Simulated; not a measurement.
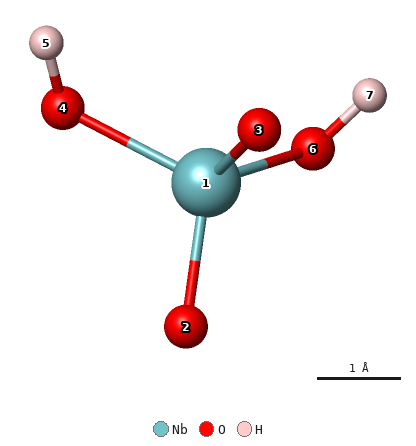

Figure 1. The input geometry (ball-and-stick view, seen at a tilt; atoms are numbered from 1 in the order of the input). Sticks mark near contacts. Bond lengths as drawn: H–O 0.96 Å and Nb–O 1.77 to 2.00 Å.

Molecular dynamics of NbH2O4 (charge −1)

The run: molecular dynamics of NbH2O4, charge −1. Method and program: UKS revPBE-d3bjatm/def2-SVP.

The geometry comes from this level: r2SCAN-D4/def2-SVPD. Figures and captions count atoms from 1; the log counts them from 0 in places.

Input file
```yaml
crystal:
  periodic: [false, false, false]
  atoms:
    - {symbol: Nb, position_ang: [0.205756, 0.093492, 0.406128]}
    - {symbol: O, position_ang: [0.329675, 0.427883, 2.135091]}
    - {symbol: O, position_ang: [1.803335, 0.087074, -0.348265]}
    - {symbol: O, position_ang: [-0.906037, 1.496774, -0.476040]}
    - {symbol: H, position_ang: [-0.572536, 1.854312, -1.305223]}
    - {symbol: O, position_ang: [-0.636324, -1.693506, 0.121536]}
    - {symbol: H, position_ang: [-0.223878, -2.266038, -0.533218]}
basis:
  gaussian: {orbitals: def2-SVP}
total_charge: -1
magnetization: {spin_polarized: true, initial_magnetization: 0}
hamiltonian: {xc: {name: revPBE}, dispersion: d3bjatm}
md: {timestep: 1 fs, n_steps: 15, ensemble: nve, temperature: 1500, initial_velocities: maxwell_boltzmann, seed: 215}
scf: {omitted_lower_state_checks: [starts]}
```

Machine: 4 threads of Arm Neoverse V2, 23 GiB of memory available, shared host.

Run as:
```bash
dft run in.yaml --threads 4 --pin off --events-out ev --progress --plain --max-ram 3916MiB
```

Log
```
Functional definition: revPBE
  name "revPBE"
  cite "Zhang & Yang, Phys. Rev. Lett. 80, 890 (1998) doi:10.1103/PhysRevLett.80.890"
  cite "Perdew, Burke & Ernzerhof, Phys. Rev. Lett. 77, 3865 (1996) doi:10.1103/PhysRevLett.77.3865"
  parameter kappa = 1.245
  parameter beta = 0.06672455060314922
  exchange = pbe_x(kappa = kappa, mu = beta*pi^2/3)
  correlation = pbe_c(beta = beta)
these checks for a lower state are left out or cut short: starts
965 factors; their error is unknown
mean field evaluation 1: about -9759.2589 eV, gradient 5.7e1 eV
mean field evaluation 2: about -9479.7032 eV, gradient 2.3e2 eV
mean field evaluation 4: about -9769.9605 eV, gradient 1.9e1 eV
mean field evaluation 8: about -9771.2876 eV, gradient 4.2e-1 eV
mean field evaluation 16: about -9771.2611 eV, gradient 1.5e-3 eV
mean field -9771.26113625 eV, -359.0872235585 hartree, gradient 1.8e-5 eV, S^2 0.000000; 0 other end points of the search recorded, 0 dependent functions left out
the calculation of the forces begins
reference -9771.26121335 eV, -359.0872263920 hartree; 24, 24 occupied and 73, 73 virtual orbitals, 965 factors
md step     0: t =     0.00 fs  T =  1500.0 K  F+E_penalty+E_count = -9771.56960084 eV  E_kin = 0.969450 eV  conserved = -9770.60015084 eV  (32 SCF iters)
these checks for a lower state are left out or cut short: starts, cluster_reference, orbital_swaps, neighbouring_geometries, increment
965 factors; their error is unknown
mean field -9771.17999808 eV, -359.0842417859 hartree, gradient 8.5e-6 eV, S^2 0.000000; 0 other end points of the search recorded, 0 dependent functions left out
[... from here on the field's lines of each further geometry are left out, up to the last ...]
md step     1: t =     1.00 fs  T =  1394.5 K  F+E_penalty+E_count = -9771.48685079 eV  E_kin = 0.901250 eV  conserved = -9770.58560045 eV  (34 SCF iters, 3 dispersion substeps)
md step     2: t =     2.00 fs  T =  1158.0 K  F+E_penalty+E_count = -9771.32264951 eV  E_kin = 0.748396 eV  conserved = -9770.57425391 eV  (33 SCF iters, 3 dispersion substeps)
md step     3: t =     3.00 fs  T =  1054.4 K  F+E_penalty+E_count = -9771.25313262 eV  E_kin = 0.681438 eV  conserved = -9770.57169499 eV  (33 SCF iters, 3 dispersion substeps)
md step     4: t =     4.00 fs  T =  1148.9 K  F+E_penalty+E_count = -9771.32048398 eV  E_kin = 0.742546 eV  conserved = -9770.57793772 eV  (34 SCF iters, 3 dispersion substeps)
md step     5: t =     5.00 fs  T =  1281.6 K  F+E_penalty+E_count = -9771.42191042 eV  E_kin = 0.828301 eV  conserved = -9770.59360932 eV  (33 SCF iters, 3 dispersion substeps)
md step     6: t =     6.00 fs  T =  1149.0 K  F+E_penalty+E_count = -9771.33944624 eV  E_kin = 0.742590 eV  conserved = -9770.59685599 eV  (35 SCF iters, 3 dispersion substeps)
md step     7: t =     7.00 fs  T =   841.9 K  F+E_penalty+E_count = -9771.10490970 eV  E_kin = 0.544131 eV  conserved = -9770.56077911 eV  (34 SCF iters, 3 dispersion substeps)
md step     8: t =     8.00 fs  T =   893.3 K  F+E_penalty+E_count = -9771.15987751 eV  E_kin = 0.577345 eV  conserved = -9770.58253216 eV  (33 SCF iters, 3 dispersion substeps)
md step     9: t =     9.00 fs  T =  1028.7 K  F+E_penalty+E_count = -9771.26328462 eV  E_kin = 0.664843 eV  conserved = -9770.59844148 eV  (33 SCF iters, 3 dispersion substeps)
md step    10: t =    10.00 fs  T =   863.7 K  F+E_penalty+E_count = -9771.14177926 eV  E_kin = 0.558213 eV  conserved = -9770.58356579 eV  (34 SCF iters, 3 dispersion substeps)
md step    11: t =    11.00 fs  T =   612.2 K  F+E_penalty+E_count = -9770.96862488 eV  E_kin = 0.395656 eV  conserved = -9770.57296912 eV  (34 SCF iters, 3 dispersion substeps)
md step    12: t =    12.00 fs  T =   522.8 K  F+E_penalty+E_count = -9770.90900159 eV  E_kin = 0.337860 eV  conserved = -9770.57114114 eV  (35 SCF iters, 3 dispersion substeps)
md step    13: t =    13.00 fs  T =   642.1 K  F+E_penalty+E_count = -9770.99302007 eV  E_kin = 0.414966 eV  conserved = -9770.57805379 eV  (34 SCF iters, 3 dispersion substeps)
md step    14: t =    14.00 fs  T =   796.0 K  F+E_penalty+E_count = -9771.10816720 eV  E_kin = 0.514442 eV  conserved = -9770.59372519 eV  (34 SCF iters, 3 dispersion substeps)
the calculation of the forces begins
reference -9770.74223521 eV, -359.0681542969 hartree; 24, 24 occupied and 73, 73 virtual orbitals, 965 factors
these checks for a lower state are left out or cut short: starts
965 factors; their error is unknown
mean field -9770.74215769 eV, -359.0681514482 hartree, gradient 1.5e-5 eV, S^2 0.000000; 0 other end points of the search recorded, 0 dependent functions left out
the calculation of the forces begins
reference -9770.74223521 eV, -359.0681542969 hartree; 24, 24 occupied and 73, 73 virtual orbitals, 965 factors
md step    15: t =    15.00 fs  T =   686.7 K  F+E_penalty+E_count = -9771.03929682 eV  E_kin = 0.443792 eV  conserved = -9770.59550527 eV  (15 SCF iters, 3 dispersion substeps)
```

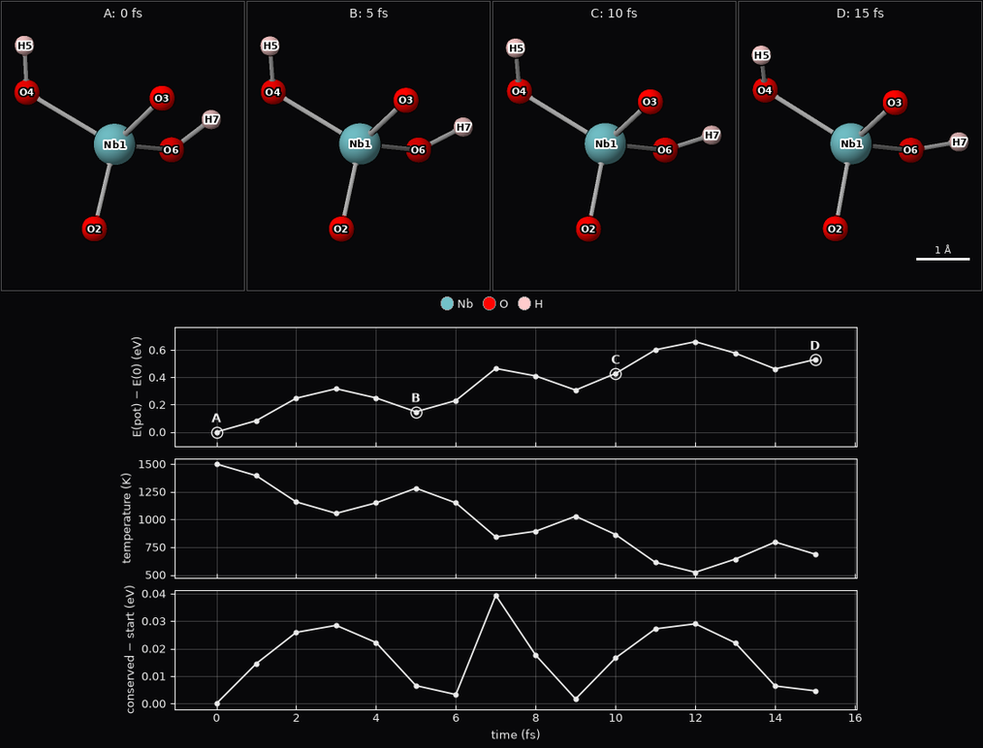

Figure 2. Frames of the molecular dynamics (ball-and-stick, seen at a tilt) above the curves, on which the letters mark them. The trajectory kept here has 16 frames over 15 fs. The temperature starts at 1500 K, ranges from 523 to 1500 K and averages 756 K over the second half. The potential energy ends 0.530 eV above its first value. The conserved quantity stays within 0.039 eV. After an unweighted best fit of the last frame on the first, the root-mean-square displacement is 0.26 Å, and H7 has moved furthest (0.46 Å).

```
Total energy: -9771.03937434 eV, -359.0790739585 hartree
Atom 0 at     0.207195     0.110435     0.395548 Å, force    -0.459904    -2.695286     1.080398 eV/Å
Atom 1 at     0.453739     0.415670     2.142487 Å, force    -0.575486    -0.006408    -0.822647 eV/Å
Atom 2 at     1.842020     0.201326    -0.240322 Å, force     0.060852     0.036035    -0.517236 eV/Å
Atom 3 at    -0.925043     1.466160    -0.526371 Å, force    -1.517060    -1.241512     1.635823 eV/Å
Atom 4 at    -0.366951     1.968508    -1.068902 Å, force     1.508628     1.635610    -1.750563 eV/Å
Atom 5 at    -0.785578    -1.842523     0.082444 Å, force     0.536883     2.269304     0.451679 eV/Å
Atom 6 at    -0.474645    -2.710295    -0.205763 Å, force     0.446087     0.002256    -0.077455 eV/Å
Dipole moment:    -0.136068    -0.035906    -0.544581 e Å
Checks for a lower state left out: starts
```

Trajectory as extended XYZ (Å, eV, eV/Å), 16 frames, from step=0 to step=15
```
7
Properties=species:S:1:pos:R:3:forces:R:3 step=0 time_fs=0.0 energy=-9771.56960 temperature=1500.0
Nb    0.2058    0.0935    0.4061   -0.1975  -0.0427  -0.1397
O     0.3297    0.4279    2.1351    0.0250   0.0801   0.4164
O     1.8033    0.0871   -0.3483    0.4258  -0.0008  -0.1973
O    -0.9060    1.4968   -0.4760   -0.3568   0.0121   0.3520
H    -0.5725    1.8543   -1.3052    0.2174   0.1228  -0.4204
O    -0.6363   -1.6935    0.1215   -0.3610   0.0573   0.3434
H    -0.2239   -2.2660   -0.5332    0.2472  -0.2287  -0.3543
7
Properties=species:S:1:pos:R:3:forces:R:3 step=1 time_fs=1.0 energy=-9771.48685 temperature=1394.5
Nb    0.2067    0.0958    0.4049   -0.4485  -0.4758   0.0031
O     0.3386    0.4269    2.1362   -0.0043   0.0804   0.3310
O     1.8014    0.0944   -0.3385    0.6511   0.0083  -0.3115
O    -0.9081    1.4912   -0.4750    0.5903   1.2430  -2.1237
H    -0.5314    1.8930   -1.3482   -0.8055  -1.0214   2.0384
O    -0.6477   -1.7067    0.1185   -0.0572   0.0478   0.0799
H    -0.2480   -2.3215   -0.5197    0.0741   0.1176  -0.0172
7
Properties=species:S:1:pos:R:3:forces:R:3 step=2 time_fs=2.0 energy=-9771.32265 temperature=1158.0
Nb    0.2075    0.0981    0.4037   -0.6898  -0.8639   0.1700
O     0.3476    0.4259    2.1376   -0.0352   0.0772   0.2297
O     1.7998    0.1017   -0.3289    0.8601   0.0197  -0.4208
O    -0.9098    1.4863   -0.4752    1.0345   1.8586  -3.1332
H    -0.4981    1.9219   -1.3717   -1.3064  -1.5646   3.0273
O    -0.6590   -1.7199    0.1154    0.2393  -0.0532  -0.1996
H    -0.2715   -2.3759   -0.5063   -0.1025   0.5262   0.3266
7
Properties=species:S:1:pos:R:3:forces:R:3 step=3 time_fs=3.0 energy=-9771.25313 temperature=1054.4
Nb    0.2083    0.1003    0.4025   -0.9312  -1.2043   0.3602
O     0.3565    0.4250    2.1391   -0.0664   0.0704   0.1135
O     1.7987    0.1091   -0.3195    1.0433   0.0351  -0.5243
O    -0.9108    1.4826   -0.4773    1.1590   2.0341  -3.2673
H    -0.4772    1.9358   -1.3662   -1.4545  -1.6886   3.1370
O    -0.6702   -1.7331    0.1123    0.4339  -0.0582  -0.3331
H    -0.2959   -2.4253   -0.4898   -0.1841   0.8114   0.5139
7
Properties=species:S:1:pos:R:3:forces:R:3 step=4 time_fs=4.0 energy=-9771.32048 temperature=1148.9
Nb    0.2091    0.1024    0.4013   -1.1703  -1.5010   0.5662
O     0.3653    0.4241    2.1407   -0.0976   0.0607  -0.0145
O     1.7983    0.1164   -0.3105    1.1918   0.0551  -0.6188
O    -0.9112    1.4801   -0.4814    0.9837   1.7973  -2.6858
H    -0.4702    1.9336   -1.3307   -1.2659  -1.4206   2.5282
O    -0.6812   -1.7464    0.1089    0.4960   0.1486  -0.2633
H    -0.3220   -2.4668   -0.4683   -0.1378   0.8599   0.4880
7
Properties=species:S:1:pos:R:3:forces:R:3 step=5 time_fs=5.0 energy=-9771.42191 temperature=1281.6
Nb    0.2096    0.1043    0.4002   -1.3934  -1.7624   0.7759
O     0.3742    0.4233    2.1422   -0.1300   0.0495  -0.1501
O     1.7986    0.1239   -0.3018    1.2976   0.0787  -0.6995
O    -0.9110    1.4787   -0.4872    0.2657   0.9291  -1.0731
H    -0.4754    1.9178   -1.2709   -0.5022  -0.5357   0.8865
O    -0.6919   -1.7595    0.1054    0.4388   0.6019  -0.0098
H    -0.3495   -2.5002   -0.4422    0.0236   0.6389   0.2701
7
Properties=species:S:1:pos:R:3:forces:R:3 step=6 time_fs=6.0 energy=-9771.33945 temperature=1149.0
Nb    0.2101    0.1060    0.3992   -1.5723  -1.9969   0.9717
O     0.3829    0.4224    2.1437   -0.1656   0.0380  -0.2865
O     1.7996    0.1313   -0.2936    1.3556   0.1028  -0.7606
O    -0.9106    1.4779   -0.4935   -1.3304  -0.8191   1.8621
H    -0.4854    1.8968   -1.2027    1.1532   1.2257  -2.0765
O    -0.7023   -1.7723    0.1019    0.3092   1.2375   0.3433
H    -0.3768   -2.5274   -0.4135    0.2503   0.2121  -0.0536
7
Properties=species:S:1:pos:R:3:forces:R:3 step=7 time_fs=7.0 energy=-9771.10491 temperature=841.9
Nb    0.2103    0.1075    0.3983   -1.6703  -2.2072   1.1308
O     0.3915    0.4216    2.1450   -0.2059   0.0282  -0.4114
O     1.8015    0.1388   -0.2858    1.3699   0.1215  -0.7993
O    -0.9110    1.4765   -0.4988   -2.9469  -2.4638   4.3375
H    -0.4843    1.8876   -1.1544    2.8094   2.8913  -4.5717
O    -0.7125   -1.7844    0.0986    0.1910   1.8536   0.6463
H    -0.4017   -2.5526   -0.3854    0.4528  -0.2235  -0.3321
7
Properties=species:S:1:pos:R:3:forces:R:3 step=8 time_fs=8.0 energy=-9771.15988 temperature=893.3
Nb    0.2104    0.1088    0.3975   -1.6641  -2.3856   1.2358
O     0.4000    0.4209    2.1460   -0.2513   0.0215  -0.5128
O     1.8042    0.1464   -0.2785    1.3489   0.1293  -0.8168
O    -0.9132    1.4737   -0.5014   -2.2500  -1.7254   3.0027
H    -0.4564    1.9060   -1.1498    2.1066   2.1823  -3.2426
O    -0.7226   -1.7953    0.0956    0.1767   2.1709   0.7446
H    -0.4222   -2.5799   -0.3604    0.5332  -0.3931  -0.4109
7
Properties=species:S:1:pos:R:3:forces:R:3 step=9 time_fs=9.0 energy=-9771.26329 temperature=1028.7
Nb    0.2104    0.1099    0.3968   -1.5624  -2.5218   1.2879
O     0.4084    0.4201    2.1468   -0.3004   0.0168  -0.5925
O     1.8078    0.1541   -0.2717    1.2885   0.1256  -0.8129
O    -0.9167    1.4698   -0.5022   -0.2177   0.3297  -0.0090
H    -0.4082    1.9453   -1.1762    0.0329   0.1544  -0.2223
O    -0.7325   -1.8050    0.0932    0.2968   2.0582   0.6085
H    -0.4377   -2.6110   -0.3393    0.4623  -0.1628  -0.2596
7
Properties=species:S:1:pos:R:3:forces:R:3 step=10 time_fs=10.0 energy=-9771.14178 temperature=863.7
Nb    0.2101    0.1107    0.3963   -1.3975  -2.6157   1.3022
O     0.4166    0.4194    2.1471   -0.3512   0.0122  -0.6586
O     1.8121    0.1618   -0.2653    1.1801   0.1141  -0.7886
O    -0.9204    1.4662   -0.5030    1.1716   1.7405  -1.8609
H    -0.3598    1.9861   -1.2048   -1.4005  -1.2411   1.6456
O    -0.7423   -1.8133    0.0910    0.4899   1.6694   0.3618
H    -0.4487   -2.6437   -0.3207    0.3076   0.3206  -0.0015
7
Properties=species:S:1:pos:R:3:forces:R:3 step=11 time_fs=11.0 energy=-9770.96862 temperature=612.2
Nb    0.2098    0.1112    0.3959   -1.2044  -2.6744   1.2923
O     0.4246    0.4186    2.1471   -0.4013   0.0074  -0.7148
O     1.8171    0.1696   -0.2595    1.0236   0.0995  -0.7490
O    -0.9233    1.4635   -0.5049    1.7922   2.3557  -2.5564
H    -0.3248    2.0151   -1.2177   -2.0415  -1.8562   2.3598
O    -0.7519   -1.8207    0.0892    0.6654   1.2894   0.1577
H    -0.4567   -2.6733   -0.3022    0.1660   0.7787   0.2104
7
Properties=species:S:1:pos:R:3:forces:R:3 step=12 time_fs=12.0 energy=-9770.90900 temperature=522.8
Nb    0.2093    0.1114    0.3956   -1.0076  -2.7060   1.2648
O     0.4323    0.4179    2.1467   -0.4493   0.0027  -0.7610
O     1.8227    0.1775   -0.2541    0.8249   0.0848  -0.6995
O    -0.9252    1.4623   -0.5084    1.9382   2.4437  -2.5719
H    -0.3093    2.0262   -1.2079   -2.1720  -1.9590   2.3950
O    -0.7610   -1.8273    0.0874    0.7651   1.1289   0.0773
H    -0.4632   -2.6954   -0.2816    0.1008   1.0050   0.2954
7
Properties=species:S:1:pos:R:3:forces:R:3 step=13 time_fs=13.0 energy=-9770.99302 temperature=642.1
Nb    0.2087    0.1114    0.3955   -0.8200  -2.7179   1.2220
O     0.4397    0.4171    2.1458   -0.4944  -0.0013  -0.7959
O     1.8288    0.1854   -0.2491    0.5918   0.0708  -0.6438
O    -0.9260    1.4626   -0.5135    1.6458   2.0458  -2.0245
H    -0.3146    2.0187   -1.1752   -1.8267  -1.5873   1.8676
O    -0.7696   -1.8332    0.0856    0.7681   1.2739   0.1295
H    -0.4687   -2.7079   -0.2582    0.1354   0.9160   0.2452
7
Properties=species:S:1:pos:R:3:forces:R:3 step=14 time_fs=14.0 energy=-9771.10817 temperature=796.0
Nb    0.2080    0.1110    0.3954   -0.6418  -2.7145   1.1628
O     0.4469    0.4164    2.1444   -0.5364  -0.0044  -0.8178
O     1.8353    0.1933   -0.2446    0.3331   0.0558  -0.5830
O    -0.9257    1.4641   -0.5197    0.6092   0.9046  -0.6788
H    -0.3374    1.9959   -1.1246   -0.7079  -0.4780   0.5418
O    -0.7778   -1.8384    0.0839    0.6792   1.7030   0.2784
H    -0.4730   -2.7117   -0.2324    0.2645   0.5335   0.0966
7
Properties=species:S:1:pos:R:3:forces:R:3 step=15 time_fs=15.0 energy=-9771.03930 temperature=686.7
Nb    0.2072    0.1104    0.3955   -0.4599  -2.6953   1.0804
O     0.4537    0.4157    2.1425   -0.5755  -0.0064  -0.8226
O     1.8420    0.2013   -0.2403    0.0609   0.0360  -0.5172
O    -0.9250    1.4662   -0.5264   -1.5171  -1.2415   1.6358
H    -0.3670    1.9685   -1.0689    1.5086   1.6356  -1.7506
O    -0.7856   -1.8425    0.0824    0.5369   2.2693   0.4517
H    -0.4746   -2.7103   -0.2058    0.4461   0.0023  -0.0775
```

Results in brief

```json
{"quantity": "outcome", "value": "finished"}
{"quantity": "mean temperature over the second half", "value": "756 K"}
{"quantity": "trajectory", "value": "15 steps, 15 fs"}
{"quantity": "ensemble", "value": "nve"}
{"quantity": "temperature in the input", "value": "1500 K"}
{"quantity": "time step", "value": "1 fs"}
{"quantity": "potential energy (last step)", "value": "−9771.0394 eV"}
{"quantity": "mean-field energy (last step)", "value": "−9770.7422 eV"}
{"quantity": "dispersion energy (last step)", "value": "−0.2971 eV"}
{"quantity": "SCF solution under orbital rotations (last step)", "value": "stable"}
{"quantity": "largest force (length of the vector) (last step)", "value": "2.940 eV/Å"}
{"quantity": "wall time", "value": "25 s (CPU time 94 s)"}
{"quantity": "peak memory", "value": "0.17 GiB"}
```

Remarks

So short a trajectory is not equilibrated.
